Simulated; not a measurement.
# CeTe2: parallel and opposed starts, part 2 of 4

Aim: find out whether CeTe2 carries moments, and which collinear order costs least.

Plane-wave spin-polarised DFT; first run at PBE with U = 6 eV on Ce f; each input names its own settings.

So far, largest site moment (μB): step 2 (run 1 (ferro ++)) 1.000.

The database entry behind the starting cell differs from later determinations by our own check (an axis about 1.1 % long against later determinations), so it need not match the best structure at ambient conditions.

In doubt: a part-filled 4f shell, where there is one, can sit in one of many states, so energies may not be the lowest and differences between runs may mislead.

### Step 3. Order 2, typed as antiferro +−

Level of this step: PBE with U = 6 eV on Ce f; plane-wave spin-polarised DFT, collinear, default PAW files, self-consistent single point.

Opposed moments come next; the k mesh has the same density, so that energies compare.

The shells start from the occupation matrices of the lowest run so far, in the hope that the orders share one orbital state.

input.yaml reads:

```yaml
crystal:
  lattice:
    - [4.52, 0.0, 0.0]
    - [0.0, 4.52, 0.0]
    - [0.0, 0.0, 9.12]
  atoms:
    - { symbol: Ce, position: [0.5, 0.0, 0.26], spin: 1.0 }
    - { symbol: Ce, position: [0.0, 0.5, 0.74], spin: -1.0 }
    - { symbol: Te, position: [0.0, 0.0, 0.0] }
    - { symbol: Te, position: [0.5, 0.5, 0.0] }
    - { symbol: Te, position: [0.5, 0.0, 0.625] }
    - { symbol: Te, position: [0.0, 0.5, 0.375] }
magnetization:
  spin_polarized: true
kpoints:
  mp_grid: { grid: [6, 6, 4] }
hamiltonian:
  xc: pbe
  hubbard:
    occupation_matrices:
      a0_more:
        matrix:
          - [0.0076, 0.0, 0.0, 0.0, -0.0001, 0.0, 0.0]
          - [0.0, 0.3121, -0.3054, 0.0, 0.0, -0.2394, -0.2415]
          - [0.0, -0.3054, 0.3121, 0.0, 0.0, 0.2415, 0.2394]
          - [0.0, 0.0, 0.0, 0.0082, 0.0, 0.0, 0.0]
          - [-0.0001, 0.0, 0.0, 0.0, 0.0053, 0.0, 0.0]
          - [0.0, -0.2394, 0.2415, 0.0, 0.0, 0.1969, 0.1918]
          - [0.0, -0.2415, 0.2394, 0.0, 0.0, 0.1918, 0.1969]
      a0_less:
        matrix:
          - [0.0071, 0.0, 0.0, 0.0, -0.0001, 0.0, 0.0]
          - [0.0, 0.0058, 0.0002, 0.0, 0.0, 0.0023, 0.0001]
          - [0.0, 0.0002, 0.0058, 0.0, 0.0, -0.0001, -0.0023]
          - [0.0, 0.0, 0.0, 0.0076, 0.0, 0.0, 0.0]
          - [-0.0001, 0.0, 0.0, 0.0, 0.0047, 0.0, 0.0]
          - [0.0, 0.0023, -0.0001, 0.0, 0.0, 0.0047, 0.0]
          - [0.0, 0.0001, -0.0023, 0.0, 0.0, 0.0, 0.0047]
      a1_more:
        matrix:
          - [0.0076, 0.0, 0.0, 0.0, 0.0001, 0.0, 0.0]
          - [0.0, 0.3121, 0.3054, 0.0, 0.0, -0.2394, 0.2415]
          - [0.0, 0.3054, 0.3121, 0.0, 0.0, -0.2415, 0.2394]
          - [0.0, 0.0, 0.0, 0.0082, 0.0, 0.0, 0.0]
          - [0.0001, 0.0, 0.0, 0.0, 0.0053, 0.0, 0.0]
          - [0.0, -0.2394, -0.2415, 0.0, 0.0, 0.1969, -0.1918]
          - [0.0, 0.2415, 0.2394, 0.0, 0.0, -0.1918, 0.1969]
      a1_less:
        matrix:
          - [0.0071, 0.0, 0.0, 0.0, 0.0001, 0.0, 0.0]
          - [0.0, 0.0058, -0.0002, 0.0, 0.0, 0.0023, -0.0001]
          - [0.0, -0.0002, 0.0058, 0.0, 0.0, 0.0001, -0.0023]
          - [0.0, 0.0, 0.0, 0.0076, 0.0, 0.0, 0.0]
          - [0.0001, 0.0, 0.0, 0.0, 0.0047, 0.0, 0.0]
          - [0.0, 0.0023, 0.0001, 0.0, 0.0, 0.0047, 0.0]
          - [0.0, -0.0001, -0.0023, 0.0, 0.0, 0.0, 0.0047]
    sites:
      - { site: 0, l: f, u_eff: 6.0, starting_ns: [{ spin: up, occupation_matrix: a0_more }, { spin: down, occupation_matrix: a0_less }] }
      - { site: 1, l: f, u_eff: 6.0, starting_ns: [{ spin: up, occupation_matrix: a1_less }, { spin: down, occupation_matrix: a1_more }] }
scf:
  occupations: { method: fermi_dirac, width: 0.02 }
  lower_state_search: "off"
checkpoint:
  write: ground.run
  compress: false
  write_wavefunctions: false
  write_every: 100000
```

Command:

```sh
> dft run input.yaml --threads 4 --pin off --max-ram 8192MiB --backend cpu --events-out ev --progress --plain --runs-dir out
```

Numbers of over 12 decimals in the logs are rounded to 6 here.

Log:

```text
Warning: crystal.symmetry: narrowed to the stabiliser of the occupation matrices — unitary ops 8 → 4, anti-unitary 8 → 4; lowered by the specified shells (site 0, l: f), (site 1, l: f); largest admitted image defect 3.3e-16, smallest excluded 6.1e-1 — at a splitting's scale: the group the occupation matrices' own texture admits
[...]
band count auto-derived: 63, from the close of a first SCF at 54 (N_el = 88.0; filled up to band 44; 54 by the electrons, moments and atoms)
[...]
Crystal: 6 atoms, lattice volume = 186.325 Å³
Basis set: ecut = 420 eV, 3679 PW (Γ)
Bands: 54, of which v1, the nominal top of the filled ones, is band 44 counted from 1 (43 counted from 0)
Symmetry: 4 space group operations
k-points: 39 of 144 (time reversal used)
[...]
Starting moments: Σ|m| = 2 μB on 2 of 6 sites
[...]
SCF iter   1: F=—  HF=-41078.237994 eV  |F-HF|=—  |Δ(HF+E_count)|=         —  Δρ=4.89e-2 (↑4.89e-2 ↓4.89e-2)  dr2=5.73e0  dr2_m=1.11e0  M=0.000 μB ∫|m|=2.070 μB  β_m=1.00  ethr=3.10e-3  ⟨swp⟩=8.8  Hψ=19188  notcnv=0  defer=6
[...]
SCF iter   5: F=—  HF=-41077.115461 eV  |F-HF|=—  |Δ(HF+E_count)|=   1.46e-2  Δρ=1.81e-3 (↑1.81e-3 ↓1.81e-3)  dr2=1.79e-2  dr2_m=7.79e-5  M=-0.000 μB ∫|m|=2.187 μB  β_m=0.30  ethr=1.69e-4  ⟨swp⟩=7.5  Hψ=9050  notcnv=0  defer=409
[...]
spin-set hold released at iteration 5 (site moments contracting): the magnetisation degrees of freedom join the quasi-Newton model from the next iteration; the mixer history was flushed
SCF iter   6: F=—  HF=-41077.133942 eV  |F-HF|=—  |Δ(HF+E_count)|=   1.85e-2  Δρ=1.34e-3 (↑1.34e-3 ↓1.34e-3)  dr2=1.29e-2  dr2_m=2.34e-5  M=-0.000 μB ∫|m|=2.186 μB  β_m=0.64  ethr=2.03e-5  ⟨swp⟩=4.5  Hψ=6269  notcnv=0  defer=395
[...]
SCF iter  12: F=-41077.155901 eV  HF=-41077.155901 eV  |F-HF|=8.52e-9  |Δ(HF+E_count)|=   1.21e-7  Δρ=2.41e-6 (↑2.41e-6 ↓2.41e-6)  dr2=7.06e-8  dr2_m=5.49e-10  M=0.000 μB ∫|m|=2.180 μB  ethr=1.14e-10  ⟨swp⟩=20.3  Hψ=32282  notcnv=0
SCF 1, on 54 bands, converged in 12 iterations: F = -41077.155901 eV; the run's SCF on all bands comes behind
[...]
The result of the SCF on 54 bands, without forces or a stress, told ahead of the SCF on all bands, whose result is the run's:
SCF converged after 12 iterations
Magnetization: 0.0000 μB (44.0000 up, 44.0000 down)
Absolute magnetization: 2.1448 μB (∫|ρ↑−ρ↓|, with the PAW one-centre terms)
[...]
Per-site moments (μB) at R_I (Å): [(1.002117, 1.351225), (-1.002118, 1.351225), (4.759925597046248e-8, 1.318401), (4.7599256109789986e-8, 1.318401), (0.00686698, 1.373130), (-0.00686691, 1.373130)]
Free energy (F): -41077.155901 eV
[...]
Internal energy: -41077.154758 eV  (E = F + TS)
E sigma→0 (E₀):  -41077.155329 eV
Entropy (-TS):   -0.001143 eV (-0.191 meV/atom)
Fermi energy:    11.371660 eV
[...]
--- Specified on-site occupations, and those of the state reported ---
  electrons in the specified blocks: 2.1590 specified, 2.1589 found
  site 0 (l=f) ↑: largest change of an orbital's occupation 0.0005; electrons 1.0391 specified, 1.0394 found; spectral distance 0.0001
  site 1 (l=f) ↓: largest change of an orbital's occupation 0.0005; electrons 1.0391 specified, 1.0394 found; spectral distance 0.0001
[...]
--- Band table (eV; the first three rows and the last of 78) ---
  k-point 0 ↑: bands = [... 40 lower, 10.6366, 10.6492, 11.0877, 11.5092, 12.0307, 12.0375, 12.0902, 13.1184, ... 6 higher]
  k-point 1 ↑: bands = [... 40 lower, 10.5397, 10.7052, 10.7105, 11.6622, 12.0769, 12.0803, 12.3904, 13.1511, ... 6 higher]
  k-point 2 ↑: bands = [... 40 lower, 9.8402, 10.7712, 10.7717, 11.8594, 12.1147, 12.1290, 13.0097, 13.1167, ... 6 higher]
  k-point 38 ↓: bands = [... 40 lower, 9.4282, 9.8127, 9.8192, 13.2396, 13.2974, 13.3501, 13.3521, 13.9601, ... 6 higher]
Bands: 63, of which v1, the nominal top of the filled ones, is band 44 counted from 1 (43 counted from 0)
[...]
Starting moments: Σ|m| = 2 μB on 2 of 6 sites; this step starts from the density that it was given
iter 1 solved again at ethr=1.95e-7 eV; its pass at ethr=3.10e-3 eV (dr2=1.71e-4 eV) is discarded
SCF iter   1: F=—  HF=-41077.155901 eV  |F-HF|=—  |Δ(HF+E_count)|=         —  Δρ=2.39e-6 (↑2.39e-6 ↓2.38e-6)  dr2=6.85e-8  dr2_m=5.51e-10  M=0.000 μB ∫|m|=2.180 μB  β_m=0.30  ethr=1.95e-7  ⟨swp⟩=3.5  Hψ=35400  notcnv=0
eigensolver tolerance schedule: the retry pair's looser diagonalisation over-reported the residual by 2496.23 of it (diagonalisation noise at 0.19 of the residual, at the tolerance the schedule requests for it); recorded, not acted on — ethr = c·dr2/N_el stays at c = 1.0e-1
[...]
SCF iter   2: F=-41077.155901 eV  HF=-41077.155901 eV  |F-HF|=1.28e-8  |Δ(HF+E_count)|=   1.32e-7  Δρ=1.96e-6 (↑1.96e-6 ↓1.96e-6)  dr2=4.67e-8  dr2_m=4.28e-10  M=0.000 μB ∫|m|=2.180 μB  ethr=7.79e-11  ⟨swp⟩=7.2  Hψ=21704  notcnv=0
SCF 2 converged in 2 iterations: F = -41077.155901 eV  dr2 = 4.67e-8
SCF converged after 14 iterations (12 of them on 54 bands)
Magnetization: 0.0000 μB (44.0000 up, 44.0000 down)
Absolute magnetization: 2.1448 μB (∫|ρ↑−ρ↓|, with the PAW one-centre terms)
[...]
Per-site moments (μB) at R_I (Å): [(1.002118, 1.351225), (-1.002118, 1.351225), (4.215425066425422e-8, 1.318401), (4.2154250436294404e-8, 1.318401), (0.00686705, 1.373130), (-0.00686704, 1.373130)]
Free energy (F): -41077.155901 eV
[...]
Internal energy: -41077.154758 eV  (E = F + TS)
E sigma→0 (E₀):  -41077.155329 eV
Entropy (-TS):   -0.001143 eV (-0.191 meV/atom)
Fermi energy:    11.371658 eV
[...]
--- Specified on-site occupations, and those of the state reported ---
  electrons in the specified blocks: 2.1590 specified, 2.1590 found
[...]
--- Band table (eV; the first three rows and the last of 78) ---
  k-point 0 ↑: bands = [... 40 lower, 10.6366, 10.6492, 11.0877, 11.5092, 12.0307, 12.0375, 12.0901, 13.1184, ... 15 higher]
  k-point 1 ↑: bands = [... 40 lower, 10.5397, 10.7052, 10.7105, 11.6622, 12.0769, 12.0803, 12.3904, 13.1511, ... 15 higher]
  k-point 2 ↑: bands = [... 40 lower, 9.8402, 10.7712, 10.7717, 11.8594, 12.1147, 12.1290, 13.0097, 13.1167, ... 15 higher]
  k-point 38 ↓: bands = [... 40 lower, 9.4282, 9.8127, 9.8192, 13.2396, 13.2974, 13.3501, 13.3521, 13.9601, ... 15 higher]
Occupation matrices written to <dir>
```

Run time: 43 s. Hardware: 4 threads of Arm Neoverse V2, shared host; peak memory 1.1 GiB.

Site moment by atom:

```
atom  site moment (μB)
 Ce1              1.00
 Ce2             -1.00
 Te3              0.00
 Te4              0.00
 Te5              0.01
 Te6             -0.01
```

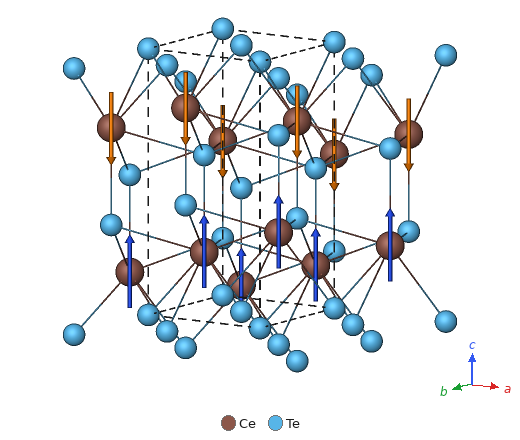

Site moment as arrows, the longest 1.00 μB. Up and down stand for the sign. Arrows give size and sign along the axis of quantisation, drawn up and down the page. The two directions have two colours. 2×2×1 cells are drawn. Some periodic images of atoms are drawn too.

The run ends antiferromagnetic, with moments up to 1.00 μB.

### Step 4. Order 3, typed as antiferro q=(0,0,1/2) +−+−

Wavevectors q are in fractions of the reciprocal vectors of the first cell as typed.

The shells start from the occupation matrices of the lowest run so far, in the hope that the orders share one orbital state.

This order needs a doubled cell of 12 atoms.

input.yaml reads:

```yaml
crystal:
  lattice:
    - [4.52, 0.0, 0.0]
    - [0.0, 4.52, 0.0]
    - [0.0, 0.0, 18.24]
  atoms:
    - { symbol: Ce, position: [0.5, 0.0, 0.13], spin: 1.0 }
    - { symbol: Ce, position: [0.5, 0.0, 0.63], spin: -1.0 }
    - { symbol: Ce, position: [0.0, 0.5, 0.37], spin: 1.0 }
    - { symbol: Ce, position: [0.0, 0.5, 0.87], spin: -1.0 }
    - { symbol: Te, position: [0.0, 0.0, 0.0] }
    - { symbol: Te, position: [0.0, 0.0, 0.5] }
    - { symbol: Te, position: [0.5, 0.5, 0.0] }
    - { symbol: Te, position: [0.5, 0.5, 0.5] }
    - { symbol: Te, position: [0.5, 0.0, 0.3125] }
    - { symbol: Te, position: [0.5, 0.0, 0.8125] }
    - { symbol: Te, position: [0.0, 0.5, 0.1875] }
    - { symbol: Te, position: [0.0, 0.5, 0.6875] }
magnetization:
  spin_polarized: true
kpoints:
  mp_grid: { grid: [6, 6, 2] }
hamiltonian:
  xc: pbe
  hubbard:
    occupation_matrices:
      a0_more:
        matrix:
          - [0.0076, 0.0, 0.0, 0.0, -0.0001, 0.0, 0.0]
          - [0.0, 0.3119, -0.3052, 0.0, 0.0, -0.2395, -0.2416]
          - [0.0, -0.3052, 0.3119, 0.0, 0.0, 0.2416, 0.2395]
          - [0.0, 0.0, 0.0, 0.0082, 0.0, 0.0, 0.0]
          - [-0.0001, 0.0, 0.0, 0.0, 0.0053, 0.0, 0.0]
          - [0.0, -0.2395, 0.2416, 0.0, 0.0, 0.1972, 0.192]
          - [0.0, -0.2416, 0.2395, 0.0, 0.0, 0.192, 0.1972]
      a0_less:
        matrix:
          - [0.007, 0.0, 0.0, 0.0, -0.0001, 0.0, 0.0]
          - [0.0, 0.0057, 0.0002, 0.0, 0.0, 0.0022, 0.0002]
          - [0.0, 0.0002, 0.0057, 0.0, 0.0, -0.0002, -0.0022]
          - [0.0, 0.0, 0.0, 0.0075, 0.0, 0.0, 0.0]
          - [-0.0001, 0.0, 0.0, 0.0, 0.0047, 0.0, 0.0]
          - [0.0, 0.0022, -0.0002, 0.0, 0.0, 0.0047, 0.0]
          - [0.0, 0.0002, -0.0022, 0.0, 0.0, 0.0, 0.0047]
      a1_more:
        matrix:
          - [0.0076, 0.0, 0.0, 0.0, 0.0001, 0.0, 0.0]
          - [0.0, 0.3119, 0.3052, 0.0, 0.0, -0.2395, 0.2416]
          - [0.0, 0.3052, 0.3119, 0.0, 0.0, -0.2416, 0.2395]
          - [0.0, 0.0, 0.0, 0.0082, 0.0, 0.0, 0.0]
          - [0.0001, 0.0, 0.0, 0.0, 0.0053, 0.0, 0.0]
          - [0.0, -0.2395, -0.2416, 0.0, 0.0, 0.1972, -0.192]
          - [0.0, 0.2416, 0.2395, 0.0, 0.0, -0.192, 0.1972]
      a1_less:
        matrix:
          - [0.007, 0.0, 0.0, 0.0, 0.0001, 0.0, 0.0]
          - [0.0, 0.0057, -0.0002, 0.0, 0.0, 0.0022, -0.0002]
          - [0.0, -0.0002, 0.0057, 0.0, 0.0, 0.0002, -0.0022]
          - [0.0, 0.0, 0.0, 0.0075, 0.0, 0.0, 0.0]
          - [0.0001, 0.0, 0.0, 0.0, 0.0047, 0.0, 0.0]
          - [0.0, 0.0022, 0.0002, 0.0, 0.0, 0.0047, 0.0]
          - [0.0, -0.0002, -0.0022, 0.0, 0.0, 0.0, 0.0047]
    sites:
      - { site: 0, l: f, u_eff: 6.0, starting_ns: [{ spin: up, occupation_matrix: a0_more }, { spin: down, occupation_matrix: a0_less }] }
      - { site: 1, l: f, u_eff: 6.0, starting_ns: [{ spin: up, occupation_matrix: a0_less }, { spin: down, occupation_matrix: a0_more }] }
      - { site: 2, l: f, u_eff: 6.0, starting_ns: [{ spin: up, occupation_matrix: a1_more }, { spin: down, occupation_matrix: a1_less }] }
      - { site: 3, l: f, u_eff: 6.0, starting_ns: [{ spin: up, occupation_matrix: a1_less }, { spin: down, occupation_matrix: a1_more }] }
scf:
  occupations: { method: fermi_dirac, width: 0.02 }
  lower_state_search: "off"
checkpoint:
  write: ground.run
  compress: false
  write_wavefunctions: false
  write_every: 100000
```

Log:

```text
[...]
Crystal: 12 atoms, lattice volume = 372.650 Å³
Basis set: ecut = 420 eV, 7325 PW (Γ)
Bands: 108, of which v1, the nominal top of the filled ones, is band 88 counted from 1 (87 counted from 0)
Symmetry: 8 space group operations
k-points: 20 of 72
[...]
Starting moments: Σ|m| = 4 μB on 4 of 12 sites
[...]
k-point 1 ↑: bands = [... 84 lower, 10.7127, 10.7127, 11.6547, 11.6697, 12.0743, 12.0743, 12.0828, 12.0828, ... 32 higher]
  k-point 2 ↑: bands = [... 84 lower, 10.3306, 10.9815, 11.4220, 11.4675, 11.5510, 11.5559, 12.0911, 12.3955, ... 32 higher]
  k-point 19 ↓: bands = [... 84 lower, 9.8338, 9.8338, 13.2392, 13.2392, 13.3517, 13.3517, 13.7169, 13.7169, ... 32 higher]
Occupation matrices written to <dir>
[key lines of the parts left out:]
SCF converged after 15 iterations (13 of them on 108 bands)
Magnetization: -0.0000 μB (88.0000 up, 88.0000 down)
Free energy (F): -82154.311764 eV
Fermi energy:    11.371566 eV
```

Run time: 1.9 min. Hardware: 4 threads; peak memory 2.3 GiB.

Site moment by atom:

```
atom  site moment (μB)
 Ce1              1.00
 Ce2             -1.00
 Ce3              1.00
 Ce4             -1.00
 Te5              0.00
 Te6              0.00
 Te7              0.00
 Te8              0.00
 Te9             -0.01
Te10              0.01
Te11             -0.01
Te12              0.01
```

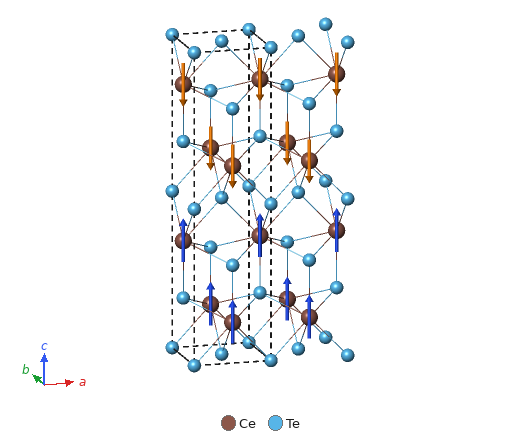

Site moment as arrows, the longest 1.00 μB. Up and down stand for the sign. Arrows give size and sign along the axis of quantisation, drawn up and down the page. The two directions have two colours. 2×1×1 cells are drawn. Some periodic images of atoms are drawn too.

The run ends antiferromagnetic, with moments up to 1.00 μB.

### Step 5. Order 4, typed as antiferro q=(0,0,1/2) +−−+

The density is converged from the given moments; the state reached depends on that start.

The shells start from the occupation matrices of the lowest run so far, in the hope that the orders share one orbital state.

This order needs a doubled cell of 12 atoms.

input.yaml: that of step 4 with these lines changed.

```diff
@@ -8,4 +8,4 @@
     - { symbol: Ce, position: [0.5, 0.0, 0.63], spin: -1.0 }
-    - { symbol: Ce, position: [0.0, 0.5, 0.37], spin: 1.0 }
-    - { symbol: Ce, position: [0.0, 0.5, 0.87], spin: -1.0 }
+    - { symbol: Ce, position: [0.0, 0.5, 0.37], spin: -1.0 }
+    - { symbol: Ce, position: [0.0, 0.5, 0.87], spin: 1.0 }
     - { symbol: Te, position: [0.0, 0.0, 0.0] }
@@ -65,4 +65,4 @@
       - { site: 1, l: f, u_eff: 6.0, starting_ns: [{ spin: up, occupation_matrix: a0_less }, { spin: down, occupation_matrix: a0_more }] }
-      - { site: 2, l: f, u_eff: 6.0, starting_ns: [{ spin: up, occupation_matrix: a1_more }, { spin: down, occupation_matrix: a1_less }] }
-      - { site: 3, l: f, u_eff: 6.0, starting_ns: [{ spin: up, occupation_matrix: a1_less }, { spin: down, occupation_matrix: a1_more }] }
+      - { site: 2, l: f, u_eff: 6.0, starting_ns: [{ spin: up, occupation_matrix: a1_less }, { spin: down, occupation_matrix: a1_more }] }
+      - { site: 3, l: f, u_eff: 6.0, starting_ns: [{ spin: up, occupation_matrix: a1_more }, { spin: down, occupation_matrix: a1_less }] }
 scf:
```

Log:

```text
[...]
Crystal: 12 atoms, lattice volume = 372.650 Å³
Basis set: ecut = 420 eV, 7325 PW (Γ)
Bands: 108, of which v1, the nominal top of the filled ones, is band 88 counted from 1 (87 counted from 0)
Symmetry: 8 space group operations
k-points: 20 of 72
[...]
Starting moments: Σ|m| = 4 μB on 4 of 12 sites
[...]
k-point 1 ↑: bands = [... 84 lower, 10.7122, 10.7122, 11.5733, 11.7535, 12.0686, 12.0686, 12.0890, 12.0890, ... 32 higher]
  k-point 2 ↑: bands = [... 84 lower, 10.3304, 10.9813, 11.4219, 11.4679, 11.5475, 11.5600, 12.0735, 12.3974, ... 32 higher]
  k-point 19 ↓: bands = [... 84 lower, 9.8320, 9.8320, 13.2419, 13.2419, 13.3493, 13.3493, 13.7207, 13.7207, ... 32 higher]
Occupation matrices written to <dir>
[key lines of the parts left out:]
SCF converged after 15 iterations (13 of them on 108 bands)
Magnetization: -0.0000 μB (88.0000 up, 88.0000 down)
Free energy (F): -82154.311567 eV
Fermi energy:    11.370591 eV
```

Wall time 1.8 min (4 threads); peak memory 2.3 GiB.

The run ends antiferromagnetic, with moments up to 1.00 μB.

[end of part 2 of 4]

[Logs and program files are shortened in this print: banners, set-up blocks, solver, clock and traceback lines can be left out without a mark of their own.]

[Logs are printed without paths, hosts, clocks, repeated set-up lines and the standing remarks that a program may print on its own settings, such as how far it seeks lower states.]

[Hosts, paths, dates, database ids (printed as entryN), source tags and the programs' standing remarks are cut or masked in the printed files.]

[Where a cell is said to come from a database of computed structures, the database is the Materials Project.]
